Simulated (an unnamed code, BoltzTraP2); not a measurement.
# Strain and the band edges of C (Diamond)

Wanted: volume and shear deformation potentials of C (Diamond), with elastic constants from the same runs.

Program: the unnamed code. Level of theory: DFT PBEsol, scalar-relativistic, plane waves, PAW. Results are calculated unless marked as measured.

## 1. The starting structure

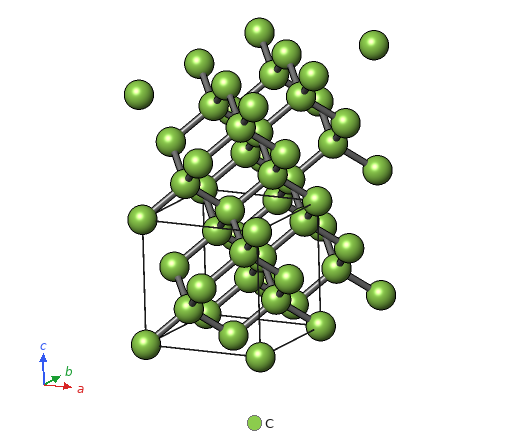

The starting structure, seen slightly off an axis (carbon green). 1×2×2 cells are drawn. This picture shows the conventional cell, with its axes. Bonds to atoms that aren't drawn are left out. Some periodic images of atoms are drawn too.

## 2. Run at the given cell

The cell keeps its given size, so that the results do not carry the functional's error in volume. Symmetry or small forces leave the ions in place.

The input, input.yaml:

```yaml
crystal:
  lattice:
    - [0.0, 1.78337, 1.78337]
    - [1.78337, 0.0, 1.78337]
    - [1.78337, 1.78337, 0.0]
  atoms:
    - { symbol: C, position: [0.5, 0.5, 0.5] }
    - { symbol: C, position: [0.75, 0.75, 0.75] }
kpoints:
  mp_grid: { grid: [12, 12, 12] }
hamiltonian:
  xc: pbesol
scf:
  occupations: { method: gaussian, width: 0.02 }
output:
  forces: true
  stress: true
  eigenvalues: true
  populations: true
  write_density: true
  write_potential: true
  elf: true
  volumetric_format: npy
```

On the command line:

```sh
> dft run input.yaml --threads 4 --pin off --max-ram 9216MiB --backend cpu --events-out ev --progress --plain --runs-dir out
```

Numbers of over 12 decimals in the logs are rounded to 6 here.

Output:

```text
Engine: dft, x86_64-unknown-linux-gnu
Pseudopotentials: kind: paw
Pseudopotential: C, paw, valence charge 4, recommended cutoff 420 eV (normal), C.paw
Functional definition: PBEsol
  exchange = pbesol_x
  correlation = pbesol_c
Crystal: 2 atoms, lattice volume = 11.344 Å³
[...]
k-point 1: bands = ["-8.0389", "12.0540", "12.9634", "12.9634", "19.2557", "19.2557", "19.5491", "26.7588"]
  k-point 2: bands = ["-7.4630", "9.5120", "12.2568", "12.2568", "20.1763", "20.1763", "20.6383", "27.2061"]
  k-point 71: bands = ["1.3311", "1.3311", "4.8734", "4.8734", "23.7490", "23.7490", "25.5758", "25.5758"]
--- Löwdin populations: 2 sites ---
  site symbol       q [e]
     0      C      3.9872
     1      C      3.9872
  spilling = 0.003212 (of n_electrons = 8.000000)
[key lines of the parts left out:]
SCF converged after 6 iterations
Free energy (F): -493.334133 eV
Fermi energy:    15.310175 eV
P = ⅓ Tr σ = -4.8003 GPa (-48.003 kbar)
```

Wall time 0.27 s (4 threads of Intel Xeon Platinum 8559C (Emerald Rapids), shared host); peak memory 0.32 GiB; 0.61 s of CPU time.

This step gave:

```
free energy                         : -493.3341 eV
pressure                            : -4.800 GPa
energy per atom                     : -246.6671 eV
volume per atom                     : 5.672 Å³
VBM k                               : 0, 0, 0
CBM k                               : 0, 0.3333, 0.3333
gap on the ground-state mesh        : 4.040 eV
direct gap on the ground-state mesh : 5.540 eV
```

At this level the gap is 4.04 eV on the k-mesh of the self-consistent run, which can miss the band edges.

## 3. Effective masses

The curvature is taken from levels at small steps around each extremum, in 13 directions and at two step lengths.

input.yaml, the sections that differ from step 2:

```yaml
scf:
  occupations: { method: gaussian, width: 0.01 }
  n_extra_bands: 8
output:
  eigenvalues: true
  eigenstates:
    kpoints:
      - [0.0, 0.367020809, 0.367020809]
      - [0.0, 0.369291466, 0.369291466]
      - [0.002270657, 0.367020809, 0.369291466]
      - [0.002270657, 0.369291466, 0.367020809]
      - [0.001605597, 0.368626406, 0.370232003]
      - [-0.001605597, 0.368626406, 0.367020809]
      - [0.001605597, 0.370232003, 0.368626406]
      - [-0.001605597, 0.367020809, 0.368626406]
      [... 98 more points cut here ...]
checkpoint:
  read: start.run
  write: ck
  compress: false
  write_wavefunctions: false
  write_every: 100000
# crystal, kpoints, hamiltonian: as in step 2
```

Output:

```text
Warning: checkpoint.read: basis.xc_grid differs: saved 2, current 1 (points along each axis for each point of the dense box; where the key is left out runs that use forces, runs that use the stress, dielectric runs by a finite field, finite-displacement phonons, runs of phonons.displacement_patterns under a GGA or a meta-GGA, phonons by method: dfpt, dielectric runs by the response, runs on support functions, runs on [...]
[...]
Fermi energy:    15.310201 eV
[...]
--- Band table (eV; the first three rows and the last of 72) ---
  k-point 0: bands = [-8.2317, 13.2901, 13.2901, 13.2901, 18.8301, 18.8301, 18.8301, 26.6025, ... 4 higher]
  k-point 1: bands = [-8.0389, 12.0540, 12.9634, 12.9634, 19.2557, 19.2557, 19.5491, 26.7588, ... 4 higher]
  k-point 2: bands = [-7.4630, 9.5120, 12.2568, 12.2568, 20.1763, 20.1763, 20.6383, 27.2061, ... 4 higher]
  k-point 71: bands = [1.3311, 1.3311, 4.8734, 4.8734, 23.7490, 23.7490, 25.5758, 25.5758, ... 4 higher]
[key lines of the parts left out:]
SCF converged after 6 iterations
Free energy (F): -493.334133 eV
```

The job ended after 0.37 s (4 threads; peak memory 0.3 GiB; 0.9 s of CPU time).

Numbers from this step:

| Property | Result |
| --- | --- |
| gap | 4.008 eV |
| least direct gap at the extrema | 5.54 eV |

Principal masses from central differences at 0.008 and 0.03 1/Å; none where several bands meet, where no mass tensor could be fitted or where the gap at the point is too small for a parabola. Band extrema:

| band | point | k1 | k2 | k3 | valleys in the zone | degeneracy | E - E_VBM (eV) | direct gap there (eV) | m1 (m_e) | m2 (m_e) | m3 (m_e) | DOS mass of one valley (m_e) | conductivity mass (m_e) | non-parabolicity (1/eV) |
| --- | --- | --- | --- | --- | --- | --- | --- | --- | --- | --- | --- | --- | --- | --- |
| conduction | Γ-X 0.73 | 0 | 0.367 | 0.367 | 6 | 1 | 4.008 | 9.716 | 0.286 | 0.286 | 1.61 | 0.51 | 0.395 | - |
| valence | Γ | 0 | 0 | 0 | 1 | 3 | 0 | 5.54 | - | - | - | - | - | - |

The refined gap is 4.008 eV, 32 meV under the value on the ground-state mesh, which misses an extremum. The valence top is threefold here, which spin–orbit coupling would split.

## 4. Strained cell: uniform, +0.5 %

Uniform scaling of the cell gives the volume potentials and the stiffness against it.

The input, input.yaml:

```yaml
crystal:
  lattice:
    - [0.0, 1.79228685, 1.79228685]
    - [1.79228685, 0.0, 1.79228685]
    - [1.79228685, 1.79228685, 0.0]
  atoms:
    - { symbol: C, position: [0.5, 0.5, 0.5] }
    - { symbol: C, position: [0.75, 0.75, 0.75] }
kpoints:
  mp_grid: { grid: [8, 8, 8] }
hamiltonian:
  xc: pbesol
scf:
  occupations: { method: gaussian, width: 0.01 }
  n_extra_bands: 8
output:
  forces: true
  stress: true
  eigenvalues: true
  eigenstates:
    kpoints:
      - [0.0, 0.367020809, 0.367020809]
      - [0.367020809, 0.0, 0.367020809]
      - [0.367020809, 0.367020809, 0.0]
      - [0.0, 0.0, 0.0]
  write_potential: true
  volumetric_format: npy
```

Output:

```text
[...]
Crystal: 2 atoms, lattice volume = 11.515 Å³
Basis set: ecut = 420 eV, 229 PW (Γ), exchange–correlation on 36×36×36 points (8 copies of the dense FFT grid, shifted against one another)
Bands: 12, of which v1, the nominal top of the filled ones, is band 4 counted from 1 (3 counted from 0)
Symmetry: 48 space group operations
[...]
k-points: 29 of 512
[...]
--- Band table (eV; the first three rows and the last of 29) ---
  k-point 0: bands = [-8.2996, 13.0231, 13.0231, 13.0231, 18.5214, 18.5214, 18.5214, 25.9976, ... 4 higher]
  k-point 1: bands = [-7.8708, 10.6190, 12.3724, 12.3724, 19.3701, 19.3701, 19.7761, 26.3709, ... 4 higher]
  k-point 2: bands = [-6.5974, 6.4690, 11.2888, 11.2888, 20.6921, 20.6921, 20.9873, 27.3189, ... 4 higher]
  k-point 28: bands = [1.1442, 1.1442, 4.7344, 4.7344, 23.4144, 23.4144, 25.1167, 25.1167, ... 4 higher]
[key lines of the parts left out:]
SCF converged after 6 iterations
Free energy (F): -493.324824 eV
Fermi energy:    15.011196 eV
P = ⅓ Tr σ = -11.0672 GPa (-110.672 kbar)
```

Wall time 0.25 s (4 threads); peak memory 0.31 GiB.

A gap read on the k-mesh alone can miss the band edges.

From the run's Fermi level; bands 1 to 4 are filled. Levels at the listed points:

| k1 | k2 | k3 | band 2 (eV) | band 3 (eV) | band 4 (eV) | band 5 (eV) | band 6 (eV) | band 7 (eV) |
| --- | --- | --- | --- | --- | --- | --- | --- | --- |
| 0 | 0.367 | 0.367 | -10.24 | -7.614 | -7.614 | 1.986 | 4.697 | 12.71 |
| 0.367 | 0 | 0.367 | -10.24 | -7.614 | -7.614 | 1.986 | 4.697 | 12.71 |
| 0.367 | 0.367 | 0 | -10.24 | -7.614 | -7.614 | 1.986 | 4.697 | 12.71 |
| 0 | 0 | 0 | -1.988 | -1.988 | -1.988 | 3.51 | 3.51 | 3.51 |

The pressure is -11.07 GPa.

## 5. Strained cell: uniform, -0.5 %

The opposite sign, so that central differences cancel the even orders.

Changes to input.yaml since step 4:

```diff
@@ -2,5 +2,5 @@
   lattice:
-    - [0.0, 1.79228685, 1.79228685]
-    - [1.79228685, 0.0, 1.79228685]
-    - [1.79228685, 1.79228685, 0.0]
+    - [0.0, 1.77445315, 1.77445315]
+    - [1.77445315, 0.0, 1.77445315]
+    - [1.77445315, 1.77445315, 0.0]
   atoms:
```

Output:

```text
[...]
Crystal: 2 atoms, lattice volume = 11.174 Å³
Basis set: ecut = 420 eV, 229 PW (Γ), exchange–correlation on 36×36×36 points (8 copies of the dense FFT grid, shifted against one another)
Bands: 12, of which v1, the nominal top of the filled ones, is band 4 counted from 1 (3 counted from 0)
Symmetry: 48 space group operations
[...]
k-points: 29 of 512
[...]
--- Band table (eV; the first three rows and the last of 29) ---
  k-point 0: bands = [-8.1619, 13.5626, 13.5626, 13.5626, 19.1444, 19.1444, 19.1444, 27.2178, ... 4 higher]
  k-point 1: bands = [-7.7242, 11.1040, 12.8936, 12.8936, 20.0218, 20.0218, 20.4699, 27.5392, ... 4 higher]
  k-point 2: bands = [-6.4237, 6.8676, 11.7788, 11.7788, 21.3740, 21.3740, 21.8061, 28.3401, ... 4 higher]
  k-point 28: bands = [1.5221, 1.5221, 5.0160, 5.0160, 24.0908, 24.0908, 26.0446, 26.0446, ... 4 higher]
[key lines of the parts left out:]
SCF converged after 6 iterations
Free energy (F): -493.334707 eV
Fermi energy:    15.584603 eV
P = ⅓ Tr σ = 1.8950 GPa (18.950 kbar)
```

Run time: 0.23 s. Hardware: 4 threads; peak memory 0.31 GiB.

From the run's Fermi level; bands 1 to 4 are filled. Levels at the listed points:

| k1 | k2 | k3 | band 2 (eV) | band 3 (eV) | band 4 (eV) | band 5 (eV) | band 6 (eV) | band 7 (eV) |
| --- | --- | --- | --- | --- | --- | --- | --- | --- |
| 0 | 0.367 | 0.367 | -10.38 | -7.813 | -7.813 | 2.02 | 4.753 | 13.05 |
| 0.367 | 0 | 0.367 | -10.38 | -7.813 | -7.813 | 2.02 | 4.753 | 13.05 |
| 0.367 | 0.367 | 0 | -10.38 | -7.813 | -7.813 | 2.02 | 4.753 | 13.05 |
| 0 | 0 | 0 | -2.022 | -2.022 | -2.022 | 3.56 | 3.56 | 3.56 |

The pressure is 1.89 GPa.

The run ends at a pressure of 1.89 GPa.

## 6. Strained cell: along z, +0.5 %

A stretch along z lowers the symmetry: it can split degenerate edges and shift valleys on the z axis against those on x and y.

Changes to input.yaml since step 5:

```diff
@@ -2,5 +2,5 @@
   lattice:
-    - [0.0, 1.77445315, 1.77445315]
-    - [1.77445315, 0.0, 1.77445315]
-    - [1.77445315, 1.77445315, 0.0]
+    - [0.0, 1.78337, 1.79228685]
+    - [1.78337, 0.0, 1.79228685]
+    - [1.78337, 1.78337, 0.0]
   atoms:
```

Output:

```text
[...]
Crystal: 2 atoms, lattice volume = 11.400 Å³
Basis set: ecut = 420 eV, 229 PW (Γ), exchange–correlation on 36×36×36 points (8 copies of the dense FFT grid, shifted against one another)
Bands: 12, of which v1, the nominal top of the filled ones, is band 4 counted from 1 (3 counted from 0)
Symmetry: 16 space group operations
[...]
k-points: 59 of 512
[...]
--- Band table (eV; the first three rows and the last of 59) ---
  k-point 0: bands = [-8.2543, 13.1509, 13.2261, 13.2261, 18.7071, 18.7071, 18.7678, 26.4001, ... 4 higher]
  k-point 1: bands = [-7.8225, 10.7787, 12.5169, 12.5723, 19.5685, 19.5975, 20.0098, 26.7564, ... 4 higher]
  k-point 2: bands = [-6.5401, 6.6008, 11.4149, 11.4854, 20.9080, 20.9148, 21.2703, 27.6566, ... 4 higher]
  k-point 58: bands = [0.4065, 0.4065, 6.9366, 6.9366, 17.8751, 17.8751, 29.8751, 29.8751, ... 4 higher]
[key lines of the parts left out:]
SCF converged after 6 iterations
Free energy (F): -493.330632 eV
Fermi energy:    15.193301 eV
P = ⅓ Tr σ = -6.9220 GPa (-69.220 kbar)
```

Wall time 0.28 s (4 threads); peak memory 0.31 GiB; 0.62 s of CPU time.

From the run's Fermi level; bands 1 to 4 are filled. Levels at the listed points:

| k1 | k2 | k3 | band 2 (eV) | band 3 (eV) | band 4 (eV) | band 5 (eV) | band 6 (eV) | band 7 (eV) |
| --- | --- | --- | --- | --- | --- | --- | --- | --- |
| 0 | 0.367 | 0.367 | -10.25 | -7.701 | -7.689 | 1.965 | 4.697 | 12.77 |
| 0.367 | 0 | 0.367 | -10.25 | -7.701 | -7.689 | 1.965 | 4.697 | 12.77 |
| 0.367 | 0.367 | 0 | -10.35 | -7.627 | -7.627 | 2.083 | 4.778 | 12.82 |
| 0 | 0 | 0 | -2.042 | -1.967 | -1.967 | 3.514 | 3.514 | 3.575 |

The run ends at a pressure of -6.92 GPa.

## 7. Strained cell: along z, -0.5 %

The same strain reversed: the difference of the two runs gives the linear term.

Changes to input.yaml since step 6:

```diff
@@ -2,4 +2,4 @@
   lattice:
-    - [0.0, 1.78337, 1.79228685]
-    - [1.78337, 0.0, 1.79228685]
+    - [0.0, 1.78337, 1.77445315]
+    - [1.78337, 0.0, 1.77445315]
     - [1.78337, 1.78337, 0.0]
```

Output:

```text
[...]
Crystal: 2 atoms, lattice volume = 11.287 Å³
Basis set: ecut = 420 eV, 229 PW (Γ), exchange–correlation on 36×36×36 points (8 copies of the dense FFT grid, shifted against one another)
Bands: 12, of which v1, the nominal top of the filled ones, is band 4 counted from 1 (3 counted from 0)
Symmetry: 16 space group operations
[...]
k-points: 59 of 512
[...]
--- Band table (eV; the first three rows and the last of 59) ---
  k-point 0: bands = [-8.2084, 13.3558, 13.3558, 13.4311, 18.8941, 18.9554, 18.9554, 26.8068, ... 4 higher]
  k-point 1: bands = [-7.7737, 10.9404, 12.6909, 12.7473, 19.7817, 19.8191, 20.2408, 27.1460, ... 4 higher]
  k-point 2: bands = [-6.4822, 6.7336, 11.5775, 11.6485, 21.1307, 21.1480, 21.5417, 27.9970, ... 4 higher]
  k-point 58: bands = [0.6201, 0.6201, 6.9572, 6.9572, 17.9208, 17.9208, 30.2413, 30.2413, ... 4 higher]
[key lines of the parts left out:]
SCF converged after 6 iterations
Free energy (F): -493.333979 eV
Fermi energy:    15.376740 eV
P = ⅓ Tr σ = -2.6023 GPa (-26.023 kbar)
```

Elapsed: 0.31 s, on 4 threads; peak memory 0.31 GiB.

From the run's Fermi level; bands 1 to 4 are filled. Levels at the listed points:

| k1 | k2 | k3 | band 2 (eV) | band 3 (eV) | band 4 (eV) | band 5 (eV) | band 6 (eV) | band 7 (eV) |
| --- | --- | --- | --- | --- | --- | --- | --- | --- |
| 0 | 0.367 | 0.367 | -10.35 | -7.714 | -7.702 | 2.064 | 4.778 | 12.88 |
| 0.367 | 0 | 0.367 | -10.35 | -7.714 | -7.702 | 2.064 | 4.778 | 12.88 |
| 0.367 | 0.367 | 0 | -10.26 | -7.777 | -7.777 | 1.944 | 4.695 | 12.96 |
| 0 | 0 | 0 | -2.021 | -2.021 | -1.946 | 3.517 | 3.579 | 3.579 |

The run ends at a pressure of -2.60 GPa.

## 8. Strained cell: shear along [111], +0.5 %

A shear along [111] gives the trigonal potential and C44. The ions follow it, since the sublattices can shift against each other.

The cell differs from the one that the last finished run ended in (a 2.516 → 2.535 Å, b 2.516 → 2.535 Å, c 2.522 → 2.535 Å, α 59.9 → 59.3°, β 59.9 → 59.3°, γ 60.2 → 59.3°).

input.yaml, the sections that differ from step 7:

```yaml
crystal:
  lattice:
    - [0.0178337, 1.79228685, 1.79228685]
    - [1.79228685, 0.0178337, 1.79228685]
    - [1.79228685, 1.79228685, 0.0178337]
  atoms:
    - { symbol: C, position: [0.5, 0.5, 0.5] }
    - { symbol: C, position: [0.75, 0.75, 0.75] }
relax:
  adjacent_minimum: "off"
  f_tol: 0.002
  max_steps: 30
# kpoints, hamiltonian, scf, output: as in step 7
```

Output:

```text
[...]
k-point 64: bands = [-2.6083, -0.1710, 10.6128, 10.6128, 21.7723, 21.7723, 22.4560, 28.7927, ... 4 higher]
--- Relaxed structure (3 steps of the walk, 3 accepted, 0 SCFs on fresh bases) ---
  F+E_penalty+E_count = -493.32730625 eV   max|allowed force component| = 2.385e-5 eV/Å
  atoms:
    - { symbol: C, position: [0.500095, 0.500095, 0.500095] }
    - { symbol: C, position: [0.749905, 0.749905, 0.749905] }
[key lines of the parts left out:]
SCF converged after 7 iterations
Free energy (F): -493.327306 eV
Fermi energy:    15.298252 eV
P = ⅓ Tr σ = -4.6553 GPa (-46.553 kbar)
```

Run time: 0.65 s. Hardware: 4 threads; peak memory 0.32 GiB.

[end of part 1 of 2]

[Launcher and loader lines and one remark on files are left out of these logs.]

[Logs are printed without paths, hosts, clocks, repeated set-up lines and the standing remarks that a program may print on its own settings, such as how far it seeks lower states.]

[Hosts, paths, dates, database ids (printed as entryN), source tags and the programs' standing remarks are cut or masked in the printed files.]
